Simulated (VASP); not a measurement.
# Neighbours in YB₆, shell by shell

YB₆ in the cubic space group Pm3̄m; a = 4.043 Å. The picture shows the structure after relaxing cell and atoms with LDA in VASP.

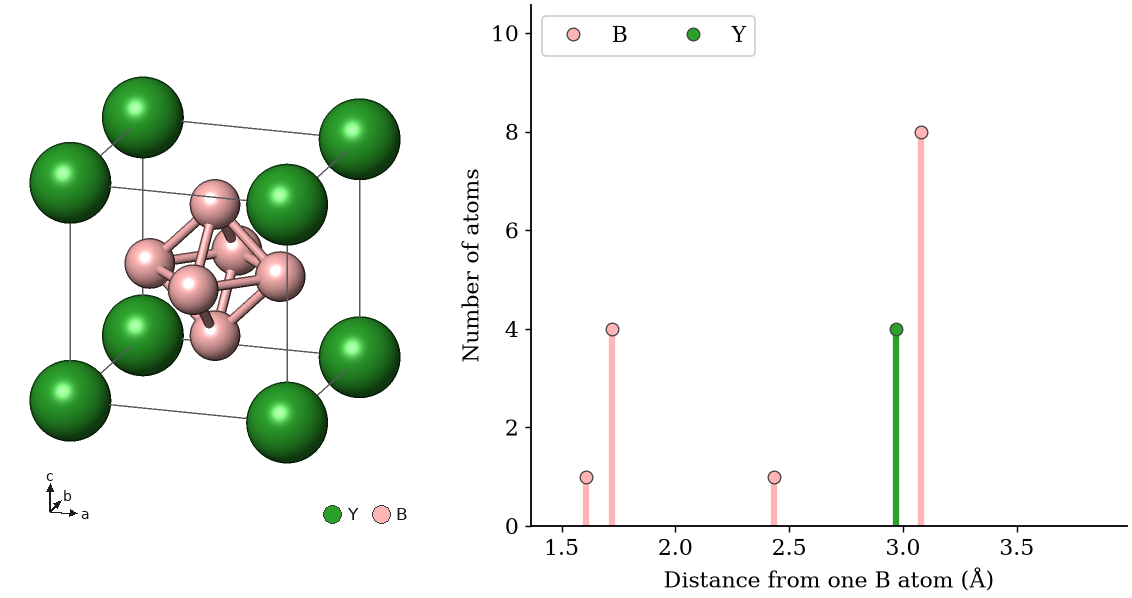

Counting outward from one B, the atoms come in shells: 1 B at 1.61 Å, 4 B at 1.72 Å, 1 B at 2.43 Å and 4 Y at 2.97 Å. A pair distribution function has its peaks at these distances, each broadened by the atoms' motion. The nearest atoms are B themselves.

| distance (Å) | element | atoms |
| --- | --- | --- |
| 1.609 | B | 1 |
| 1.721 | B | 4 |
| 2.434 | B | 1 |
| 2.970 | Y | 4 |
| 3.077 | B | 8 |

Run time: 23 s on 4 MPI ranks of Intel Xeon 6975P-C (Granite Rapids), shared host (VASP, cell relaxation, LDA, YB6, 7 atoms, k-mesh 6×6×6, cutoff 420 eV).
